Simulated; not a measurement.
# AlGeH+ (doublet): one geometry, many settings

What do other methods and options give for AlGeH+ (doublet) at this geometry, and how long do they take?

Method: the settings change from run to run; program: unnamed code, Gaussian basis.

24 further runs of the same task are left out: 2 for a known fault of the program, 8 that didn't finish, 14 set aside as unsound or not needed.

## (1) What is computed

The geometry is a PBE0/def2-TZVP stationary point (not a proven minimum) of the parent state, kept for this charge and spin. No spin-orbit coupling is included. The filled d shell of Ge may be among the frozen orbitals whatever the setting's name suggests; the logs give the count.

3 atoms, charge 1, spin multiplicity 2.

Atoms are counted from 1 here; the program's logs count them from 0.

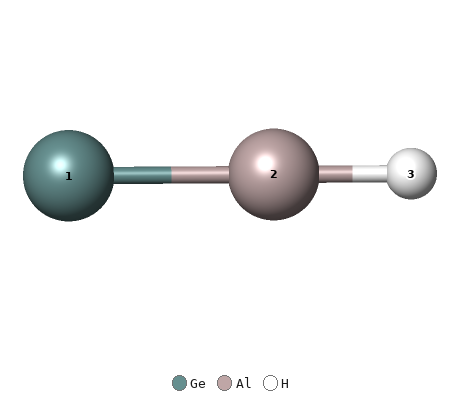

The geometry (germanium teal, aluminium light grey, hydrogen white); atoms are numbered from 1 in the order of the file.

## (2) HF/cc-pVDZ

File in.yaml:

```yaml
crystal:
  periodic: [false, false, false]
  atoms:
    - {symbol: Ge, position_ang: [0.000000, 0.000000, 2.125993]}
    - {symbol: Al, position_ang: [0.000000, 0.000000, -0.262451]}
    - {symbol: H, position_ang: [0.000000, 0.000000, -1.863543]}
basis:
  gaussian: {orbitals: cc-pVDZ}
total_charge: 1
magnetization: {spin_polarized: false, initial_magnetization: 1}
hamiltonian: {xc: hf}
accuracy: high
output: {forces: true, orbitals: {seedname: orbitals}}
```

On the command line:

```console
$ dft run in.yaml --threads 1 --pin off --events-out ev --progress --plain --max-ram 2393MiB
```

The program printed:

```text
Functional definition: HF
  name "HF"
  cite "Fock, Z. Phys. 61, 126 (1930) doi:10.1007/BF01340294"
  parent pbe
  exchange = exact_x
  correlation = 0
950 factors; integrals over basis functions are off by at most 4.4e-9 eV
mean field evaluation 1: about -63062.8454 eV, gradient 7.4e0 eV
mean field evaluation 2: about -63062.8487 eV, gradient 7.4e0 eV
mean field evaluation 4: about -63063.3052 eV, gradient 5.7e-1 eV
mean field evaluation 8: about -63063.3080 eV, gradient 6.2e-4 eV
mean field evaluation 16: about -63050.0444 eV, gradient 1.2e1 eV
mean field -63063.30796181 eV, -2317.5338217510 hartree, gradient 1.2e-8 eV, S^2 0.750000; 0 other end points of the search recorded, 0 dependent functions left out
the calculation of the forces begins
reference -63063.30796181 eV, -2317.5338217510 hartree; 23, 22 occupied and 27, 28 virtual orbitals, 950 factors
Total energy: -63063.30796181 eV, -2317.5338217510 hartree
Atom 0 at     0.000000     0.000000     2.125993 Å, force    -0.000000     0.000000     2.053213 eV/Å
Atom 1 at     0.000000     0.000000    -0.262451 Å, force     0.000000    -0.000000    -2.584117 eV/Å
Atom 2 at     0.000000     0.000000    -1.863543 Å, force     0.000000     0.000000     0.530904 eV/Å
Dipole moment:    -0.000000     0.000000    -0.797621 e Å
```

Run time: 2.4 s. Hardware: 1 thread of Arm Neoverse V1, shared host.

## (3) CASSCF(1,2)/cc-pVDZ

File in.yaml:

```yaml
crystal:
  periodic: [false, false, false]
  atoms:
    - {symbol: Ge, position_ang: [0.000000, 0.000000, 2.125993]}
    - {symbol: Al, position_ang: [0.000000, 0.000000, -0.262451]}
    - {symbol: H, position_ang: [0.000000, 0.000000, -1.863543]}
basis:
  gaussian: {orbitals: cc-pVDZ, point_charges: [{charge: -1.00, position_ang: [2.956, -0.514, -0.088]}]}
total_charge: 1
magnetization: {spin_polarized: false, initial_magnetization: 1}
hamiltonian: {pseudopotentials: {relativity: scalar}}
correlation: {active_space: {window: {electrons: 1, orbitals: 2}}}
```

The command is unchanged.

The program printed:

```text
Functional definition: HF
  name "HF"
  cite "Fock, Z. Phys. 61, 126 (1930) doi:10.1007/BF01340294"
  parent pbe
  exchange = exact_x
  correlation = 0
553 factors; integrals over basis functions are off by at most 1.0e-3 eV
mean field evaluation 1: about -63544.6126 eV, gradient 7.7e0 eV
mean field evaluation 2: about -63544.6128 eV, gradient 7.7e0 eV
mean field evaluation 4: about -63545.0674 eV, gradient 4.7e-1 eV
mean field evaluation 8: about -63545.0703 eV, gradient 3.7e-4 eV
mean field evaluation 16: about -63545.0343 eV, gradient 1.3e0 eV
mean field evaluation 32: about -63545.0689 eV, gradient 1.7e-1 eV
mean field -63545.07028184 eV, -2335.2382604621 hartree, gradient 1.5e-6 eV, S^2 0.750000; 4 other end points of the search recorded, 0 dependent functions left out
reference -63545.07028184 eV, -2335.2382604621 hartree; 23, 22 occupied and 27, 28 virtual orbitals, 553 factors
state -63545.07028184 eV, -2335.2382604621 hartree
Total energy: -63545.07028184 eV, -2335.2382604621 hartree
Relativity: scalar
```

Wall time 2.5 s (1 thread of Arm Neoverse V1, shared host).

From the report: 2 determinants; active occupations 1.00, 0.00. With so small a space the active step adds no correlation: the energy is the mean field's.

## (4) HF/6-31G

File in.yaml:

```yaml
crystal:
  periodic: [false, false, false]
  atoms:
    - {symbol: Ge, position_ang: [0.000000, 0.000000, 2.125993]}
    - {symbol: Al, position_ang: [0.000000, 0.000000, -0.262451]}
    - {symbol: H, position_ang: [0.000000, 0.000000, -1.863543]}
basis:
  gaussian: {orbitals: 6-31G}
total_charge: 1
magnetization: {spin_polarized: false, initial_magnetization: 1}
hamiltonian: {xc: hf}
output: {forces: true, orbitals: {seedname: orbitals}}
```

Same command.

The program printed (excerpt; [...] marks lines left out):

```text
Functional definition: HF
  name "HF"
  cite "Fock, Z. Phys. 61, 126 (1930) doi:10.1007/BF01340294"
  parent pbe
[...]
422 factors; integrals over basis functions are off by at most 2.2e-4 eV
[...]
mean field -63054.13991804 eV, -2317.1969023568 hartree, gradient 1.3e-5 eV, S^2 0.750000; 0 other end points of the search recorded, 0 dependent functions left out
[...]
reference -63054.13991804 eV, -2317.1969023568 hartree; 23, 22 occupied and 21, 22 virtual orbitals, 422 factors
Total energy: -63054.13991804 eV, -2317.1969023568 hartree
Atom 0 at     0.000000     0.000000     2.125993 Å, force    -0.000000    -0.000000     2.691299 eV/Å
Atom 1 at     0.000000     0.000000    -0.262451 Å, force     0.000000     0.000000    -3.015894 eV/Å
Atom 2 at     0.000000     0.000000    -1.863543 Å, force    -0.000000     0.000000     0.324595 eV/Å
Dipole moment:    -0.000000     0.000000    -0.836621 e Å
```

Wall time 0.81 s (1 thread of Arm Neoverse V1, shared host).

## (5) NEVPT2(1,4)/cc-pVDZ

in.yaml: that of step 4 with these lines changed.

```diff
@@ -7,6 +7,6 @@
 basis:
-  gaussian: {orbitals: 6-31G}
+  gaussian: {orbitals: cc-pVDZ}
 total_charge: 1
 magnetization: {spin_polarized: false, initial_magnetization: 1}
-hamiltonian: {xc: hf}
-output: {forces: true, orbitals: {seedname: orbitals}}
+correlation: {method: sc_nevpt2, electrons: outside_noble_gas, active_space: {window: {electrons: 1, orbitals: 4}}}
+scf: {lower_state_search: off}
```

The command is unchanged.

The program printed (excerpt; [...] marks lines left out):

```text
Functional definition: HF
  name "HF"
  cite "Fock, Z. Phys. 61, 126 (1930) doi:10.1007/BF01340294"
  parent pbe
[...]
553 factors; integrals over basis functions are off by at most 1.0e-3 eV
[...]
mean field -63063.30793976 eV, -2317.5338209406 hartree, gradient 7.2e-6 eV, S^2 0.750000; 0 other end points of the search recorded, 0 dependent functions left out
reference -63063.30793976 eV, -2317.5338209406 hartree; 23, 22 occupied and 27, 28 virtual orbitals, 553 factors
state -63063.30793976 eV, -2317.5338209406 hartree
state -63063.30793976 eV, -2317.5338209406 hartree; corrected -63065.90688236 eV, -2317.6293303195 hartree
WARN: 3 active orbitals are nearly empty or full. The corrections depend on them more than the energy does, and are more stable in an active space without them
Total energy: -63065.90688236 eV, -2317.6293303195 hartree
Checks for a lower state left out: stability, starts, cluster_reference, orbital_swaps, neighbouring_geometries, increment
```

Wall time 1.5 s (1 thread of Arm Neoverse V1, shared host).

From the report: 2 determinants; active occupations 1.00, 0.00, 0.00, 0.00. The report marks this result as in doubt.

## (6) HF/def2-SVPD

File in.yaml:

```yaml
crystal:
  periodic: [false, false, false]
  atoms:
    - {symbol: Ge, position_ang: [0.000000, 0.000000, 2.125993]}
    - {symbol: Al, position_ang: [0.000000, 0.000000, -0.262451]}
    - {symbol: H, position_ang: [0.000000, 0.000000, -1.863543]}
basis:
  gaussian: {orbitals: def2-SVPD}
total_charge: 1
magnetization: {spin_polarized: false, initial_magnetization: 1}
hamiltonian: {xc: hf}
accuracy: high
output: {forces: true, orbitals: {seedname: orbitals}}
```

Same command.

The program printed (excerpt; [...] marks lines left out):

```text
Functional definition: HF
  name "HF"
  cite "Fock, Z. Phys. 61, 126 (1930) doi:10.1007/BF01340294"
  parent pbe
[...]
1143 factors; integrals over basis functions are off by at most 4.3e-9 eV
[...]
mean field -63054.84655287 eV, -2317.2228707078 hartree, gradient 3.4e-8 eV, S^2 0.750000; 0 other end points of the search recorded, 0 dependent functions left out
[...]
reference -63054.84655287 eV, -2317.2228707078 hartree; 23, 22 occupied and 47, 48 virtual orbitals, 1143 factors
Total energy: -63054.84655287 eV, -2317.2228707078 hartree
Atom 0 at     0.000000     0.000000     2.125993 Å, force     0.000000    -0.000000     2.000051 eV/Å
Atom 1 at     0.000000     0.000000    -0.262451 Å, force    -0.000000     0.000000    -2.610081 eV/Å
Atom 2 at     0.000000     0.000000    -1.863543 Å, force     0.000000     0.000000     0.610030 eV/Å
Dipole moment:     0.000000    -0.000000    -0.794532 e Å
```

Wall time 2.2 s (1 thread of Arm Neoverse V1, shared host).

## (7) CCSDTQ on ROHF/STO-3G

in.yaml: that of step 6 with these lines changed.

```diff
@@ -7,7 +7,7 @@
 basis:
-  gaussian: {orbitals: def2-SVPD}
+  gaussian: {orbitals: STO-3G}
 total_charge: 1
 magnetization: {spin_polarized: false, initial_magnetization: 1}
-hamiltonian: {xc: hf}
+correlation: {method: ccsdtq, electrons: outside_noble_gas, diis_vectors: 1}
 accuracy: high
-output: {forces: true, orbitals: {seedname: orbitals}}
+scf: {lower_state_search: off}
```

The command is unchanged.

The program printed (excerpt; [...] marks lines left out):

```text
Functional definition: HF
  name "HF"
  cite "Fock, Z. Phys. 61, 126 (1930) doi:10.1007/BF01340294"
  parent pbe
[...]
384 factors; integrals over basis functions are off by at most 1.6e-8 eV
[...]
mean field -62344.40394292 eV, -2291.1145863476 hartree, gradient 2.8e-8 eV, S^2 0.750000; 0 other end points of the search recorded, 0 dependent functions left out
19 core orbitals not correlated: weight in the atoms' cores, before any rotation towards them, 0.611 or more for the frozen orbitals, at most 0.584 for the correlated occupied ones
reference -62344.40394292 eV, -2291.1145863476 hartree; 4, 3 occupied and 5, 6 virtual orbitals, 384 factors
second order -1.12648532 eV of doubles, -0.00579432 eV of singles
cycle   1  -1.50167687 eV  change   -3.7e-1 eV  update   7.3e-2
[...]
cycle  54  -1.82233256 eV  change  -1.2e-10 eV  update  6.5e-10
Total energy: -62346.22627548 eV, -2291.1815558341 hartree
Checks for a lower state left out: stability, starts, cluster_reference, orbital_swaps, neighbouring_geometries, increment
```

Wall time 11 s (1 thread of Arm Neoverse V1, shared host).

From the report: correlation -1.8223 eV; T1 0.022; largest double amplitude 0.12.

## (8) The runs in one table

Where basis and cores are those of an earlier UCCSDT(Q)/cc-pVDZ run (-63066.8708 eV), and the state is the same kind, the miss against it is given. † marks a result that the program doubts.

```
                                                      level         correlated  functions  energy (eV)  from UCCSDT(Q) (meV)    time
                                                 HF/cc-pVDZ                            50  -63063.3080                3562.8   2.4 s
CASSCF(1,2)/cc-pVDZ (beside a point charge, relativity set)                            50  -63545.0703                         2.5 s
                                                   HF/6-31G                            44  -63054.1399                        0.81 s
                                      NEVPT2(1,4)/cc-pVDZ †  outside noble gas         50  -63065.9069                 963.9   1.5 s
                                               HF/def2-SVPD                            70  -63054.8466                         2.2 s
                                      CCSDTQ on ROHF/STO-3G  outside noble gas         28  -62346.2263                          11 s
```

## (9) Results

| quantity | value |
| --- | --- |
| runs | 6 |
| quickest | HF/6-31G, 0.81 s |
| slowest | CCSDTQ on ROHF/STO-3G, 11 s |

What this shows: Total energies in different bases, with other cores or another treatment of relativity can't be set against each other. CCSDTQ on ROHF/STO-3G took 14 times as long as HF/6-31G; the jobs differ in more than the method. Hartree-Fock, CASSCF and CASCI lack dynamic correlation by design.
